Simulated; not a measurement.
## Run report: YbAl$_{2}$Ge$_{2}$, single-point calculation

- system: YbAl$_{2}$Ge$_{2}$ (P-3m1, 20 atoms in the cell)
- method: DFT, PBEsol, plane waves, PAW, no spin polarisation

The structure derives from an entry of the Crystallography Open Database.

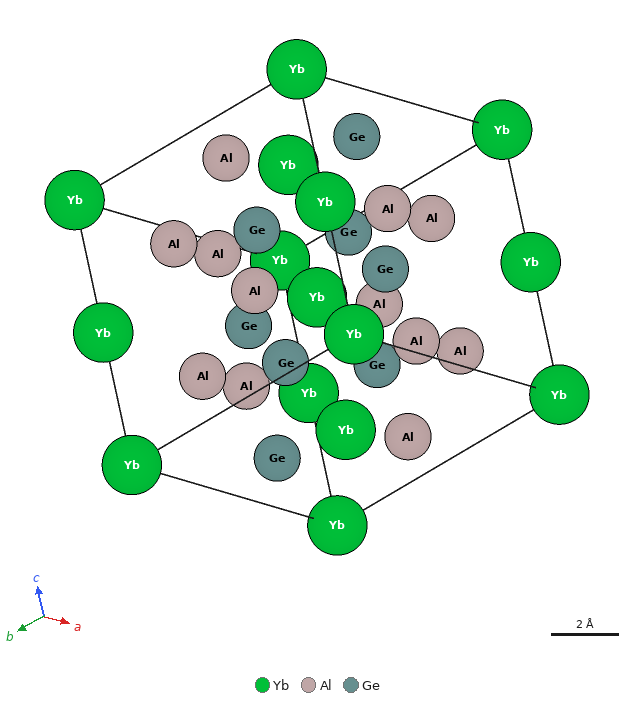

Fig. 1: The structure as given in the input (spheres-only view of the cell of the calculation, seen at an oblique angle). An atom can appear more than once, as a periodic image.

### Input file
```yaml
crystal:
  lattice:
    - [4.17696025, 2.9e-09, 6.7169528416]
    - [4.17696025, 2.9e-09, -6.7169528416]
    - [-4.176960255, 7.2347073714, 0.0]
  atoms:
    - { symbol: Yb, position: [0.5, 0.5, 0.0] }
    - { symbol: Yb, position: [0.5, 0.5, 0.5] }
    - { symbol: Yb, position: [0.0, 0.0, 0.0] }
    - { symbol: Yb, position: [0.0, 0.0, 0.5] }
    - { symbol: Al, position: [0.48563935, 0.8476939833, 0.3333333333] }
    - { symbol: Al, position: [0.48563935, 0.8476939833, 0.8333333333] }
    - { symbol: Al, position: [0.98563935, 0.3476939833, 0.3333333333] }
    - { symbol: Al, position: [0.98563935, 0.3476939833, 0.8333333333] }
    - { symbol: Al, position: [0.51436065, 0.1523060167, 0.1666666667] }
    - { symbol: Al, position: [0.51436065, 0.1523060167, 0.6666666667] }
    - { symbol: Al, position: [0.01436065, 0.6523060167, 0.1666666667] }
    - { symbol: Al, position: [0.01436065, 0.6523060167, 0.6666666667] }
    - { symbol: Ge, position: [0.2914151422, 0.0419181911, 0.3333333333] }
    - { symbol: Ge, position: [0.2914151422, 0.0419181911, 0.8333333333] }
    - { symbol: Ge, position: [0.7914151422, 0.5419181911, 0.3333333333] }
    - { symbol: Ge, position: [0.7914151422, 0.5419181911, 0.8333333333] }
    - { symbol: Ge, position: [0.7085848578, 0.9580818089, 0.1666666667] }
    - { symbol: Ge, position: [0.7085848578, 0.9580818089, 0.6666666667] }
    - { symbol: Ge, position: [0.2085848578, 0.4580818089, 0.1666666667] }
    - { symbol: Ge, position: [0.2085848578, 0.4580818089, 0.6666666667] }
basis:
  ecutwfc: 420
  xc_grid: 2
kpoints:
  mp_grid: { grid: [4, 4, 4], shift: [0.0, 0.0, 0.0] }
hamiltonian:
  xc: pbesol
scf:
  occupations: { method: gaussian, width: 0.05 }
output:
  forces: true
  eigenvalues: true
  stress: true
```

Run on 8 threads of Arm Neoverse V2, 24 GiB of memory available, shared host.

Command:
```bash
dft run input.yaml --threads 8 --pin off --max-ram 14336MiB --backend cpu --events-out ev --progress --plain --runs-dir out
```

### What the program printed
```
Engine: dft, aarch64-unknown-linux-gnu
Pseudopotentials: kind: paw
Pseudopotential: Yb, paw, valence charge 24, recommended cutoff 420 eV (normal), Yb.paw
Pseudopotential: Al, paw, valence charge 3, recommended cutoff 420 eV (normal), Al.paw
Pseudopotential: Ge, paw, valence charge 14, recommended cutoff 420 eV (normal), Ge.paw
Functional definition: PBEsol
  exchange = pbesol_x
  correlation = pbesol_c
Crystal: 20 atoms, lattice volume = 405.960 Å³
Basis set: ecut = 420 eV, 7927 PW (Γ), exchange–correlation on 108×108×120 points (8 copies of the dense FFT grid, shifted against one another)
Bands: 140, of which v1, the nominal top of the filled ones, is band 116 counted from 1 (115 counted from 0)
Symmetry: 16 space group operations
Space group: P-3m1 (ITA 164), of the structure as read, at distance tolerance 7.4e-5 Å
k-points: 24 of 64
Non-local potential: Yb, projectors of the file, l = 0: 3, l = 1: 2, l = 2: 2, l = 3: 3
Non-local potential: Al, projectors of the file, l = 0: 2, l = 1: 2, l = 2: 1
Non-local potential: Ge, projectors of the file, l = 0: 2, l = 1: 2, l = 2: 3, l = 3: 1
PAW form: soft (Blöchl's): semilocal exchange-correlation on the pseudo side does not see the compensation charge
PAW frozen core: Yb, regenerated for the run's functional, and the local potential with it (the file was generated under x = pbe(κ = 0.804, μ = 0.2195149727645171), c = pbe(β = 0.06672455060314922))
PAW frozen core: Al, regenerated for the run's functional, and the local potential with it (the file was generated under x = pbe(κ = 0.804, μ = 0.2195149727645171), c = pbe(β = 0.06672455060314922))
PAW frozen core: Ge, regenerated for the run's functional, and the local potential with it (the file was generated under x = pbe(κ = 0.804, μ = 0.2195149727645171), c = pbe(β = 0.06672455060314922))
PAW one-centre angular grid: Yb, 590 points (default); XC on 64 Gauss nodes
PAW one-centre angular grid: Al, 110 points (default); XC on 64 Gauss nodes
PAW one-centre angular grid: Ge, 590 points (default); XC on 64 Gauss nodes
Initial density: superposition of atomic densities (neutral atoms: chi_scale 0, normalization atom), corrected by the library's trained network
Initial wavefunctions: pseudopotential atomic-orbital guess
Functional: x = pbesol(κ = 0.804, μ = 0.12345679012345678), c = pbesol(β = 0.046)
SCF iter   1: F=—  HF=-92939.131110 eV  |F-HF|=—  |Δ(HF+E_count)|=         —  Δρ=7.77e-3  dr2=3.48e-1  ethr=1.77e-3  ⟨swp⟩=6.8  Hψ=13635  notcnv=0  defer=86
preconditioner: auto → Kerker (q_TF=auto, 2.485 Å⁻¹)  [metal: Δε(μ)=0.037 eV  Ē_g=15.128 eV  σ=0.050 eV  W_gap=0.40  n_scr=102 (ndim 8)  ℏωp=27.6 eV  f_vac=0.005  D(μ)=4.52/eV (n_scr^D=16)]
SCF iter   2: F=—  HF=-92939.103887 eV  |F-HF|=—  |Δ(HF+E_count)|=   2.72e-2  Δρ=2.64e-3  dr2=6.25e-2  ethr=1.50e-4  ⟨swp⟩=2.1  Hψ=6797  notcnv=0  defer=263
SCF iter   3: F=—  HF=-92939.095786 eV  |F-HF|=—  |Δ(HF+E_count)|=   8.10e-3  Δρ=9.68e-4  dr2=1.36e-2  ethr=2.69e-5  ⟨swp⟩=2.0  Hψ=3074  notcnv=0  defer=263
SCF iter   4: F=—  HF=-92939.094691 eV  |F-HF|=—  |Δ(HF+E_count)|=   1.09e-3  Δρ=2.97e-4  dr2=3.92e-4  ethr=5.86e-6  ⟨swp⟩=2.0  Hψ=4464  notcnv=0  defer=263
SCF iter   5: F=—  HF=-92939.094739 eV  |F-HF|=—  |Δ(HF+E_count)|=   4.74e-5  Δρ=1.68e-4  dr2=1.89e-4  ethr=1.69e-7  ⟨swp⟩=2.0  Hψ=5729  notcnv=0  defer=263
SCF iter   6: F=—  HF=-92939.094690 eV  |F-HF|=—  |Δ(HF+E_count)|=   4.84e-5  Δρ=7.24e-5  dr2=3.30e-5  ethr=8.16e-8  ⟨swp⟩=2.1  Hψ=5496  notcnv=0  defer=263
SCF iter   7: F=—  HF=-92939.094620 eV  |F-HF|=—  |Δ(HF+E_count)|=   7.01e-5  Δρ=3.13e-5  dr2=8.26e-6  ethr=1.42e-8  ⟨swp⟩=2.7  Hψ=6411  notcnv=0  defer=263
SCF iter   8: F=—  HF=-92939.094619 eV  |F-HF|=—  |Δ(HF+E_count)|=   9.56e-7  Δρ=9.35e-6  dr2=7.34e-7  ethr=3.56e-9  ⟨swp⟩=2.1  Hψ=5442  notcnv=0  defer=263
SCF iter   9: F=—  HF=-92939.094620 eV  |F-HF|=—  |Δ(HF+E_count)|=   1.20e-7  Δρ=3.99e-6  dr2=2.11e-7  ethr=3.16e-10  ⟨swp⟩=2.0  Hψ=5713  notcnv=0  defer=263
SCF iter  10: F=-92939.094619 eV  HF=-92939.094620 eV  |F-HF|=4.35e-8  |Δ(HF+E_count)|=   3.31e-8  Δρ=1.97e-6  dr2=4.96e-8  ethr=4.31e-11  ⟨swp⟩=13.5  Hψ=21232  notcnv=0
SCF 1 converged in 10 iterations: F = -92939.094619 eV  dr2 = 4.96e-8
  greatest PAW one-centre occupation: 0.998 electrons in one spin orbital (limit 2), on the Ge atom at site 19 (counted from 0), in its partial waves of l = 2
```

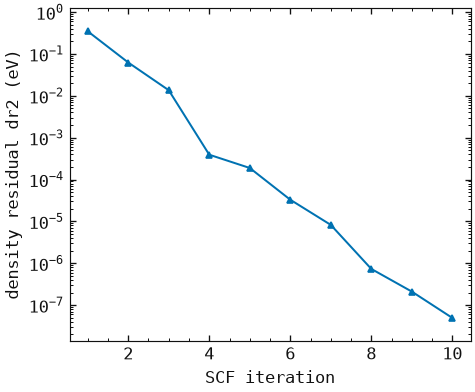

Fig. 2: Convergence of the self-consistent field: density residual dr2 against the SCF iteration. The residual falls at every step.

```
SCF converged after 10 iterations
Free energy (F): -92939.094619 eV
Harris-Foulkes:  -92939.094620 eV  (|F-HF|=4.35e-8)
Internal energy: -92939.087218 eV  (E = F + TS)
E sigma→0 (E₀):  -92939.090919 eV
Entropy (-TS):   -0.007402 eV (-0.370 meV/atom)
Fermi energy:    10.191123 eV
--- Per-component energies (eV) ---
  E_band       = -863.991059
  E_kinetic    = 2523.919990
  E_local      = -48920.634624  (includes V_loc(G=0)·N_el)
  E_nonlocal   = 5635.688654
  E_hartree    = 21767.574171
  E_xc         = -1578.354785
  E_vxc        = -1582.422461  (∫ρ·V_xc dr)
  E_paw        = -48403.387301  (= ΣΔE_a)
  E_vpaw       = -2055.721305  (= ΣTr[D̂ρ^β])
  E_aug_tail   = 0.002650  (compensation charges beyond the density's cutoff)
  E_ewald      = -23975.909353
  E_core_change = 12.013378  (= ΣΔE_core)
  E_smearing   = -0.007402  (= −TS)
  E_closure    = 0.000000  (closes the sum)
  Σ components = -92939.094619   (vs F -92939.094619, Δ=0.00e0)
--- Forces (eV/Å), atoms counted from 1 ---
  atom   1  Yb    -0.00000000     0.00000000    -0.00000000
  atom   2  Yb    -0.00000000    -0.00000000    -0.00000000
  atom   3  Yb    -0.00000000    -0.00000000    -0.00000000
  atom   4  Yb    -0.00000000     0.00000000    -0.00000000
  atom   5  Al    -0.00000000     0.00285456    -0.00580667
  atom   6  Al    -0.00000000     0.00285456    -0.00580667
  atom   7  Al    -0.00000000     0.00285456    -0.00580667
  atom   8  Al    -0.00000000     0.00285456    -0.00580667
  atom   9  Al     0.00000000    -0.00285456     0.00580667
  atom  10  Al     0.00000000    -0.00285456     0.00580667
  atom  11  Al     0.00000000    -0.00285456     0.00580667
  atom  12  Al     0.00000000    -0.00285456     0.00580667
  atom  13  Ge    -0.00000000     0.00359730     0.00981688
  atom  14  Ge    -0.00000000     0.00359730     0.00981688
  atom  15  Ge    -0.00000000     0.00359730     0.00981688
  atom  16  Ge    -0.00000000     0.00359730     0.00981688
  atom  17  Ge     0.00000000    -0.00359730    -0.00981688
  atom  18  Ge     0.00000000    -0.00359730    -0.00981688
  atom  19  Ge     0.00000000    -0.00359730    -0.00981688
  atom  20  Ge     0.00000000    -0.00359730    -0.00981688
  max |Σ_I F_I| component: 6.94e-18 eV/Å
--- Stress (GPa, compression-positive) ---
       -0.043534      -0.000000       0.000000
       -0.000000       0.002664      -0.035577
        0.000000      -0.035576      -0.043075
  P = ⅓ Tr σ = -0.0280 GPa (-0.280 kbar)
--- Band table (eV; the first three rows and the last of 24) ---
  k-point 0: bands = ["-41.1076", "-41.1055", "-41.1055", "-41.1055", "-13.9646", "-13.9646", "-13.9630", "-13.9583", "-13.9581", "-13.9572", "-13.9543", "-13.9543", "-13.9109", "-13.9105", "-13.9104", "-13.9096", "-13.9096", "-13.9091", "-13.9077", "-13.9077", "-13.9054", "-13.8979", "-13.8962", "-13.8960", "-13.8960", "-13.8956", "-13.8956", "-13.8944", "-13.8904", "-13.8904", "-13.8899", "-13.8826", "-13.8825", "-13.8823", "-13.8820", "-13.8820", "-13.8819", "-13.8811", "-13.8811", "-13.8805", "-13.8801", "-13.8787", "-13.8787", "-13.8778", "-13.5248", "-13.5243", "-13.5243", "-13.5228", "-13.4550", "-13.4550", "-13.4537", "-13.4003", "-13.3995", "-13.3995", "-13.3771", "-13.3767", "-1.2006", "0.6217", "0.6217", "0.6783", "1.0255", "1.2791", "1.4703", "1.4703", "3.9947", "4.1272", "4.1272", "4.1928", "4.1928", "4.3823", "5.2856", "6.9715", "7.2826", "7.2826", "7.4345", "7.4756", "7.5901", "7.5901", "8.3350", "8.3359", "8.4801", "8.7865", "8.7865", "9.0754", "9.0754", "9.5454", "9.5534", "9.5567", "9.5768", "9.7753", "9.7753", "9.7961", "9.8740", "9.8888", "9.8907", "9.8907", "9.8953", "9.8968", "9.8968", "9.8994", "9.9040", "9.9040", "9.9073", "9.9073", "9.9100", "9.9182", "9.9182", "9.9535", "9.9667", "9.9685", "9.9884", "9.9884", "10.0790", "10.0790", "10.2250", "10.2675", "10.2675", "10.6793", "10.6816", "10.7780", "10.7780", "11.3303", "11.8289", "11.8920", "11.8920", "11.9737", "11.9737", "12.1047", "12.1049", "12.3560", "12.6692", "12.6954", "12.9436", "12.9437", "12.9780", "12.9784", "13.2061", "13.2061", "14.1726", "14.3526"]
  k-point 1: bands = ["-41.1073", "-41.1058", "-41.1055", "-41.1055", "-13.9632", "-13.9632", "-13.9580", "-13.9577", "-13.9572", "-13.9542", "-13.9512", "-13.9512", "-13.9225", "-13.9215", "-13.9168", "-13.9168", "-13.9098", "-13.9093", "-13.9093", "-13.9062", "-13.9026", "-13.8975", "-13.8963", "-13.8954", "-13.8954", "-13.8952", "-13.8948", "-13.8948", "-13.8884", "-13.8884", "-13.8863", "-13.8829", "-13.8829", "-13.8828", "-13.8827", "-13.8825", "-13.8820", "-13.8808", "-13.8808", "-13.8800", "-13.8799", "-13.8792", "-13.8792", "-13.8782", "-13.5128", "-13.5095", "-13.5095", "-13.5043", "-13.4609", "-13.4560", "-13.4560", "-13.4114", "-13.4114", "-13.3969", "-13.3967", "-13.3804", "-1.0361", "0.1347", "0.6178", "0.6178", "1.1055", "1.4212", "1.4212", "1.4347", "4.1717", "4.1717", "4.4224", "4.5405", "4.5405", "4.5774", "5.5740", "6.4061", "6.7855", "6.7855", "7.1905", "7.5505", "7.5505", "7.5781", "8.1163", "8.1163", "8.1779", "8.2043", "8.6236", "8.7672", "8.9156", "8.9156", "9.4297", "9.5918", "9.7296", "9.8396", "9.8396", "9.8648", "9.8848", "9.8848", "9.8921", "9.8999", "9.9011", "9.9013", "9.9036", "9.9045", "9.9045", "9.9071", "9.9071", "9.9110", "9.9202", "9.9359", "9.9359", "9.9431", "9.9431", "9.9655", "9.9687", "9.9715", "9.9969", "9.9969", "10.0384", "10.2629", "10.3888", "10.9033", "10.9033", "11.2050", "11.5815", "11.5815", "11.7081", "11.7081", "11.9099", "12.3700", "12.4754", "12.6513", "12.8104", "12.8564", "12.8564", "12.9048", "13.1477", "13.3564", "13.5556", "13.5556", "13.6099", "13.8650", "13.8927", "13.9404"]
  k-point 2: bands = ["-41.1066", "-41.1066", "-41.1055", "-41.1055", "-13.9622", "-13.9622", "-13.9574", "-13.9574", "-13.9477", "-13.9477", "-13.9451", "-13.9451", "-13.9341", "-13.9341", "-13.9269", "-13.9269", "-13.9095", "-13.9095", "-13.9081", "-13.9081", "-13.8985", "-13.8985", "-13.8964", "-13.8964", "-13.8951", "-13.8951", "-13.8948", "-13.8948", "-13.8853", "-13.8853", "-13.8849", "-13.8849", "-13.8837", "-13.8837", "-13.8829", "-13.8829", "-13.8807", "-13.8807", "-13.8805", "-13.8805", "-13.8797", "-13.8797", "-13.8790", "-13.8790", "-13.4915", "-13.4915", "-13.4879", "-13.4879", "-13.4603", "-13.4603", "-13.4443", "-13.4443", "-13.4267", "-13.4267", "-13.3886", "-13.3886", "-0.5634", "-0.5634", "0.6143", "0.6143", "1.3045", "1.3045", "1.3746", "1.3746", "4.3137", "4.3137", "4.8872", "4.8872", "5.1049", "5.1049", "5.6465", "5.6465", "6.3627", "6.3627", "7.1701", "7.1701", "7.2249", "7.2249", "7.8522", "7.8522", "7.9297", "7.9297", "8.7428", "8.7428", "9.0147", "9.0147", "9.1077", "9.1077", "9.8529", "9.8529", "9.8621", "9.8621", "9.8675", "9.8675", "9.9049", "9.9049", "9.9062", "9.9062", "9.9098", "9.9098", "9.9107", "9.9107", "9.9188", "9.9188", "9.9236", "9.9236", "9.9500", "9.9500", "9.9599", "9.9599", "9.9825", "9.9825", "9.9853", "9.9853", "10.0184", "10.0184", "10.4250", "10.4250", "11.2304", "11.2304", "11.6792", "11.6792", "12.3910", "12.3910", "12.9424", "12.9424", "12.9449", "12.9449", "13.3816", "13.3816", "13.4809", "13.4809", "13.4958", "13.4958", "13.5867", "13.5867", "14.2234", "14.2234", "14.2549", "14.2549"]
  k-point 23: bands = ["-41.1066", "-41.1066", "-41.1055", "-41.1055", "-13.9616", "-13.9616", "-13.9574", "-13.9574", "-13.9467", "-13.9467", "-13.9441", "-13.9441", "-13.9354", "-13.9354", "-13.9281", "-13.9281", "-13.9091", "-13.9091", "-13.9078", "-13.9078", "-13.8978", "-13.8978", "-13.8961", "-13.8961", "-13.8957", "-13.8957", "-13.8953", "-13.8953", "-13.8850", "-13.8850", "-13.8846", "-13.8846", "-13.8841", "-13.8841", "-13.8827", "-13.8827", "-13.8824", "-13.8824", "-13.8803", "-13.8803", "-13.8797", "-13.8797", "-13.8784", "-13.8784", "-13.4923", "-13.4923", "-13.4881", "-13.4881", "-13.4597", "-13.4597", "-13.4442", "-13.4442", "-13.4269", "-13.4269", "-13.3885", "-13.3885", "-0.2428", "-0.2428", "0.5053", "0.5053", "0.6683", "0.6683", "1.4910", "1.4910", "4.5913", "4.5913", "5.2114", "5.2114", "5.6014", "5.6014", "5.8752", "5.8752", "5.9361", "5.9361", "6.7832", "6.7832", "7.7076", "7.7076", "7.8457", "7.8457", "7.8673", "7.8673", "8.2382", "8.2382", "8.2717", "8.2717", "8.9766", "8.9766", "9.8343", "9.8343", "9.8798", "9.8798", "9.8824", "9.8824", "9.8908", "9.8908", "9.8992", "9.8992", "9.9049", "9.9049", "9.9073", "9.9073", "9.9111", "9.9111", "9.9144", "9.9144", "9.9160", "9.9160", "9.9162", "9.9162", "9.9378", "9.9378", "9.9563", "9.9563", "10.0420", "10.0420", "10.7512", "10.7512", "11.5888", "11.5888", "12.0443", "12.0443", "12.4995", "12.4995", "12.6027", "12.6027", "12.9433", "12.9433", "13.2173", "13.2173", "13.4021", "13.4021", "13.5625", "13.5625", "13.5979", "13.5979", "13.9864", "13.9864", "14.4240", "14.4240"]
```

### Key numbers

```csv
quantity,value
outcome,converged
space group (tolerance 0.01 Å),P-3m1 (164)
electrons treated,232
free energy,−92939.0946 eV
Fermi energy,10.191 eV
gap on the k-point mesh,none (metallic)
pressure,−0.03 GPa
largest force (length of the vector),0.010 eV/Å
wall time,16 s (CPU time 2 min)
peak memory,2.9 GiB
```

### Remarks

Settings chosen away from the usual ones: kpoints.mp_grid.grid set to [4, 4, 4] (from [3, 3, 3]).
